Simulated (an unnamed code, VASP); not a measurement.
**BeGa23O36 in two plane-wave programs**

One calculation is typed for both programs; each brings its own data sets and cutoff. How far apart do they land? The structure shown is the end of the VASP relaxation below.

Program: the unnamed code. Level of theory: plane waves, with VASP 6.6.1 beside it; single point at PBEsol. Results are calculated unless marked as measured.

### Step 1. The starting structure

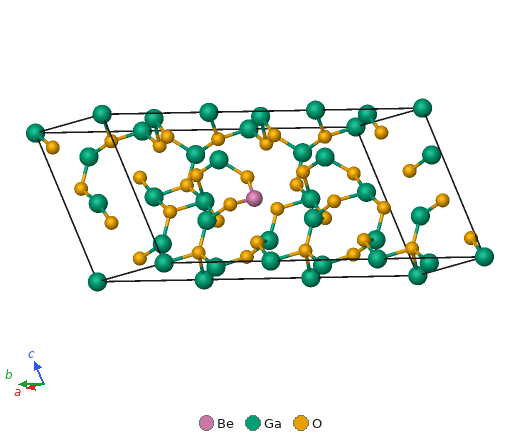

Start, viewed from a free direction; beryllium pink, gallium teal, oxygen orange. Bonds to atoms that aren't drawn are left out. Some periodic images of atoms are drawn too.

The cell holds 60 atoms: 1 Be, 23 Ga and 36 O. Cell: a = 7.594 Å, b = 22.783 Å, c = 12.349 Å, α = 50.9°, β = 50.9°, γ = 23.3°. It derives from Ga2O3. Nearest the centre at fractional (0.342, 0.114, 0.999): Be1 at 0.47 Å, O25 at 1.83 Å, O51 at 1.85 Å, O54 at 1.86 Å, O43 at 2.00 Å, O42 at 2.20 Å, O39 at 2.21 Å, Ga2 at 3.02 Å. The cell carries charge −1.

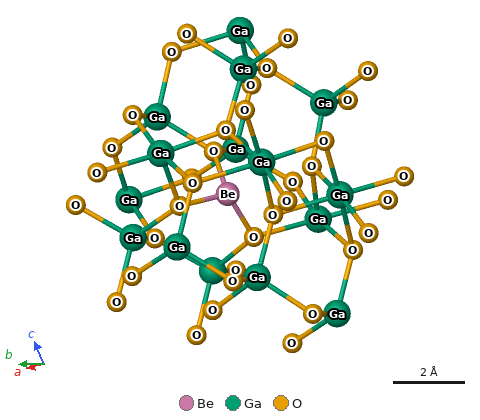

The atoms within 5 Å of the centre.

### Step 2. VASP: relaxation, PBEsol

This run makes the geometry at which the two programs are then compared.

Lines of VASP's logs that name or quote its potential files are left out.

Contents of INCAR:

```
SYSTEM = BeGa23O36
PREC = Normal
ENCUT = 400
EDIFF = 1E-05
NELM = 120
ISMEAR = 0
SIGMA = 0.05
LREAL = Auto
ALGO = Fast
GGA = PS
NELECT = 288
LORBIT = 11
LWAVE = True
LCHARG = .FALSE.
KPAR = 4
NCORE = 2
IBRION = 2
NSW = 50
ISIF = 2
EDIFFG = -0.03
POTIM = 0.4
MAXMIX = 40
ISYM = 0
```

Contents of POSCAR:

```
BeGa23O36
1.0
    4.7791884538      1.5354041826      5.6989087696
   14.3375653614     -4.6062125478     17.0967263088
   12.3492581470      0.0000000000      0.0128705692
Be Ga O
1 23 36
Direct
    0.3505733300      0.1115066200      0.9992244300
    0.3416770500      0.4472256800      0.9990579400
    0.8416770500      0.2805590200      0.4990579400
    0.3416770500      0.7805590200      0.9990579400
    0.8416770500      0.6138923500      0.4990579400
    0.8416770500      0.9472256800      0.4990579400
    0.1583229500      0.0527743200      0.5009420600
    0.1583229500      0.3861076500      0.5009420600
    0.6583229500      0.2194409800      0.0009420600
    0.1583229500      0.7194409800      0.5009420600
    0.6583229500      0.5527743200      0.0009420600
    0.6663820100      0.8845820600      0.0045568900
    0.1015821200      0.0338607100      0.8067858500
    0.1015821200      0.3671940400      0.8067858500
    0.6015821200      0.2005273700      0.3067858500
    0.1015821200      0.7005273700      0.8067858500
    0.6015821200      0.5338607100      0.3067858500
    0.6015821200      0.8671940400      0.3067858500
    0.3903537900      0.1370984200      0.6934871400
    0.3984178800      0.4661392900      0.6932141500
    0.8984178800      0.2994726300      0.1932141500
    0.3984178800      0.7994726300      0.6932141500
    0.8984178800      0.6328059600      0.1932141500
    0.8984178800      0.9661392900      0.1932141500
    0.3801894400      0.1218304900      0.1286656700
    0.3721705500      0.4573901800      0.1311538800
    0.8721705500      0.2907235200      0.6311538800
    0.3721705500      0.7907235200      0.1311538800
    0.8721705500      0.6240568500      0.6311538800
    0.8721705500      0.9573901800      0.6311538800
    0.1278294500      0.0426098200      0.3688461200
    0.1278294500      0.3759431500      0.3688461200
    0.6278294500      0.2092764800      0.8688461200
    0.1278294500      0.7092764800      0.3688461200
    0.6278294500      0.5426098200      0.8688461200
    0.6278294500      0.8759431500      0.8688461200
    0.2199154700      0.0733051600      0.6068594000
    0.2199154700      0.4066384900      0.6068594000
    0.7199154700      0.2399718200      0.1068594000
    0.2199154700      0.7399718200      0.6068594000
    0.7199154700      0.5733051600      0.1068594000
    0.7421684200      0.8974618300      0.1104002100
    0.2836270600      0.0907064300      0.8918138800
    0.2800845300      0.4266948400      0.8931406000
    0.7800845300      0.2600281800      0.3931406000
    0.2800845300      0.7600281800      0.8931406000
    0.7800845300      0.5933615100      0.3931406000
    0.7800845300      0.9266948400      0.3931406000
    0.4440264000      0.1480088000      0.3880687000
    0.4440264000      0.4813421300      0.3880687000
    0.9354737900      0.3156700600      0.8922482800
    0.4440264000      0.8146754700      0.3880687000
    0.9440264000      0.6480088000      0.8880687000
    0.9440264000      0.9813421300      0.8880687000
    0.0559736000      0.0186578700      0.1119313000
    0.0559736000      0.3519912000      0.1119313000
    0.5559736000      0.1853245300      0.6119313000
    0.0559736000      0.6853245300      0.1119313000
    0.5559736000      0.5186578700      0.6119313000
    0.5559736000      0.8519912000      0.6119313000
```

Contents of KPOINTS:

```
Automatic mesh
0
Gamma
4 2 1
0 0 0
```

PAW data sets: Be, Ga and O (PBE family, release 64).

Launch:

```
> mpirun -np 8 vasp_std
```

Numbers of over 12 decimals in the logs are rounded to 6 here.

Log:

```text
[banner, memory and clock lines left out]
running    8 mpi-ranks, on    1 nodes
[...]
|                                                                             |
|               ----> ADVICE to this user running VASP <----                  |
|                                                                             |
|     You enforced a specific xc type in the INCAR file but a different       |
|     [... a line on the potential file left out ...]
|     I HOPE YOU KNOW WHAT YOU ARE DOING!                                     |
|                                                                             |

 LDA part: xc-table for (Slater+PW92), standard interpolation
 POSCAR, INCAR and KPOINTS ok, starting setup
[...]
entering main loop
       N       E                     dE             d eps       ncg     rms          rms(c)
DAV:   1     0.155203009832E+04    0.15520E+04   -0.12856E+05  2100   0.125E+03
DAV:   2    -0.299201840770E+03   -0.18512E+04   -0.17999E+04  2526   0.304E+02
[...]
1 F= -.38133531E+03 E0= -.38133531E+03  d E =-.381335E+03
[... from here on, the cycles between the ionic steps are left out ...]
   2 F= -.38163245E+03 E0= -.38163245E+03  d E =-.297137E+00
   3 F= -.38163796E+03 E0= -.38163796E+03  d E =-.302648E+00
  22 F= -.38208410E+03 E0= -.38208410E+03  d E =-.238869E-02
  23 F= -.38208422E+03 E0= -.38208422E+03  d E =-.250593E-02
  24 F= -.38208600E+03 E0= -.38208600E+03  d E =-.177626E-02
  25 F= -.38208600E+03 E0= -.38208600E+03  d E =-.178006E-02
  26 F= -.38208715E+03 E0= -.38208715E+03  d E =-.114887E-02
  27 F= -.38208715E+03 E0= -.38208715E+03  d E =-.114851E-02
  28 F= -.38208817E+03 E0= -.38208817E+03  d E =-.102113E-02
  29 F= -.38208822E+03 E0= -.38208822E+03  d E =-.107289E-02
  30 F= -.38208911E+03 E0= -.38208911E+03  d E =-.889477E-03
  31 F= -.38208914E+03 E0= -.38208914E+03  d E =-.916112E-03
  32 F= -.38208994E+03 E0= -.38208994E+03  d E =-.800612E-03
  33 F= -.38208998E+03 E0= -.38208998E+03  d E =-.839437E-03
  34 F= -.38209064E+03 E0= -.38209064E+03  d E =-.658162E-03
 trial-energy change:   -0.000658  1 .order   -0.000586   -0.001069   -0.000103
 step:   1.5078(harm=  1.5563)  dis= 0.00778  next Energy=  -382.090641 (dE=-0.662E-03)
 reached required accuracy - stopping structural energy minimisation
 writing wavefunctions
```

Hardware: 8 MPI ranks of AMD EPYC 9R14 (Zen 4), shared host.

Parts of OUTCAR (step 2):

```text
  Total      -15.1314913    -17.7998348    -15.4813107     -0.0772667     -0.0879303      0.2783829
  in kB      -37.4253195    -44.0250397    -38.2905419     -0.1911068     -0.2174816      0.6885355
  external PRESSURE =     -39.9136337 kB  Pullay stress =       0.0000000 kB

 POSITION                                       TOTAL-FORCE (eV/Angst)
 -----------------------------------------------------------------------------------
     15.74744      0.00714      4.35157         0.003340     -0.006825      0.012808
      8.02942     -1.48510      9.56321         0.020499      0.004869     -0.001584
     14.20420      0.00706      9.60588        -0.005346      0.004245     -0.005769
     12.80632     -3.12091     15.26150        -0.004233     -0.001954      0.018300
     18.98267     -1.53159     15.29790         0.000232     -0.006107     -0.004294
     23.76383     -3.07510     21.00034         0.007184     -0.005598     -0.011336
      7.69746     -0.00366      1.80538         0.001491      0.005285     -0.009973
     12.48327     -1.52888      7.50419         0.006113     -0.010298      0.006634
      6.34565      0.03622      7.53495        -0.002226      0.011846      0.015051
     17.27021     -3.07041     13.20511        -0.010851      0.001110      0.007168
     11.07466     -1.52904     13.19996         0.007248     -0.004400     -0.004578
     15.89909     -3.10270     18.92995        -0.016368      0.002177      0.005152
     10.95231     -0.00181      1.16510         0.004730     -0.001420      0.016126
     15.72916     -1.51855      6.86080        -0.013346     -0.013723      0.011249
[...]
-----------------------------------------------------------------------------------
    total drift:                                0.031101      0.046633      0.001184

  FREE ENERGIE OF THE ION-ELECTRON SYSTEM (eV)
  ---------------------------------------------------
  free  energy   TOTEN  =      -382.0906367860 eV

  energy  without entropy=     -382.0906367860  energy(sigma->0) =     -382.09063679

 reached required accuracy - stopping structural energy minimisation

[... 3 further parts left out ...]
[key lines of the parts left out:]
E-fermi :   1.8517
```

[end of part 1 of 2]

[Lines on the potential files, build, host, timing and source positions are cut from VASP's logs without a mark.]

[Logs are printed without paths, hosts, clocks, repeated set-up lines and the standing remarks that a program may print on its own settings, such as how far it seeks lower states.]

[Hosts, paths, dates, database ids (printed as entryN), source tags and the programs' standing remarks are cut or masked in the printed files.]
